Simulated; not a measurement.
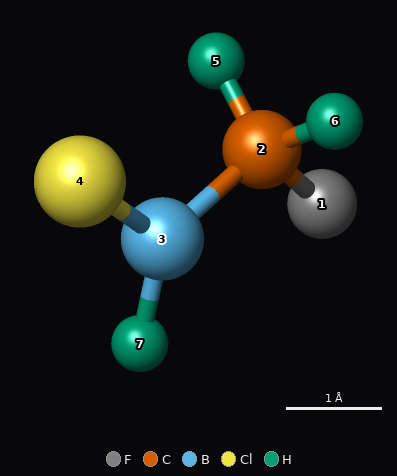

*The structure (ball-and-stick view, seen at a tilt; atoms are numbered from 1 in the order of the input).*

Bond lengths as drawn: B–C 1.56 Å, B–Cl 1.74 Å, B–H 1.19 Å, C–F 1.38 Å and C–H 1.10 Å.

# Run report: CH₃BClF, single-point calculation

The run: single-point calculation of CH₃BClF. Method and program: RKS PBE0-D4/def2-TZVPP.

The geometry comes from this level: PBE0-D4/def2-TZVP.

## The program's output
```
Functional definition: PBE0
  name "PBE0"
  cite "Adamo & Barone, J. Chem. Phys. 110, 6158 (1999) doi:10.1063/1.478522"
  cite "Perdew, Burke & Ernzerhof, Phys. Rev. Lett. 77, 3865 (1996) doi:10.1103/PhysRevLett.77.3865"
  parent pbe
  parameter a = 0.25
  parameter kappa = 0.804
  parameter beta = 0.06672455060314922
  exchange = (1 - a)*pbe_x(kappa = kappa, mu = beta*pi^2/3) + a*exact_x
  correlation = pbe_c(beta = beta)
1007 factors; their error is unknown
mean field evaluation 1: about -16992.7740 eV, gradient 3.5e1 eV
mean field evaluation 2: about -16992.5355 eV, gradient 3.7e1 eV
mean field evaluation 4: about -16995.5052 eV, gradient 1.5e0 eV
mean field evaluation 8: about -16995.5107 eV, gradient 3.3e-2 eV
mean field evaluation 16: about -16995.5456 eV, gradient 1.9e-5 eV
mean field -16995.54563666 eV, -624.5747821525 hartree, gradient 1.9e-5 eV, S^2 0.000000; 0 other end points of the search recorded, 0 dependent functions left out
reference -16995.54566369 eV, -624.5747831462 hartree; 20, 20 occupied and 157, 157 virtual orbitals, 1007 factors
Total energy: -16995.63586374 eV, -624.5780979366 hartree
```

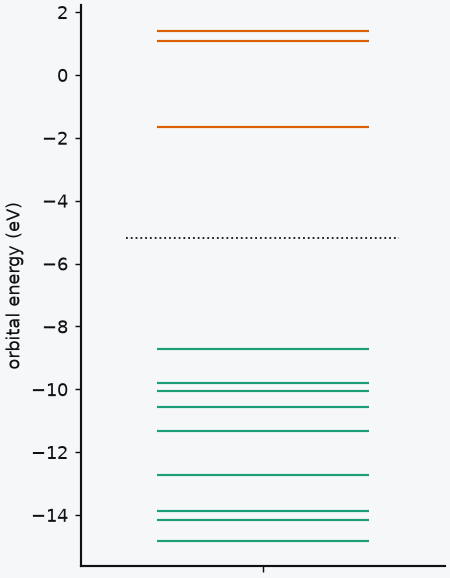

*Orbital energies near the frontier; the dotted line parts filled from empty levels, and levels within 0.02 eV of each other stand side by side.*

Highest filled −8.72 eV, lowest empty −1.67 eV, 7.05 eV apart.

This output came from the following input.

## Input file
```yaml
crystal:
  periodic: [false, false, false]
  atoms:
    - {symbol: F, position_ang: [0.277189, 1.155114, -1.595386]}
    - {symbol: C, position_ang: [-0.104252, 0.872090, -0.295198]}
    - {symbol: B, position_ang: [0.077470, -0.628831, 0.087189]}
    - {symbol: Cl, position_ang: [-0.366423, -1.116582, 1.700440]}
    - {symbol: H, position_ang: [-1.153844, 1.171765, -0.167111]}
    - {symbol: H, position_ang: [0.477103, 1.510072, 0.385086]}
    - {symbol: H, position_ang: [0.500161, -1.454294, -0.658364]}
basis:
  gaussian: {orbitals: def2-TZVPP}
hamiltonian: {xc: pbe0, dispersion: d4}
output: {orbitals: {seedname: orbitals}}
```

Run as:
```bash
dft run in.yaml --threads 2 --pin off --events-out ev --progress --plain --max-ram 4352MiB
```

## Summary

```json
{"quantity": "outcome", "value": "converged"}
{"quantity": "total energy", "value": "−16995.6359 eV"}
{"quantity": "mean-field energy", "value": "−16995.5457 eV"}
{"quantity": "dispersion energy", "value": "−0.0902 eV"}
{"quantity": "SCF solution under orbital rotations", "value": "stable"}
{"quantity": "HOMO", "value": "−8.72 eV"}
{"quantity": "LUMO", "value": "−1.67 eV"}
{"quantity": "hardware", "value": "2 threads of Arm Neoverse V2, 23 GiB of memory available, shared host"}
{"quantity": "wall time", "value": "2.7 s (CPU time 5.2 s)"}
{"quantity": "peak memory", "value": "0.38 GiB"}
```
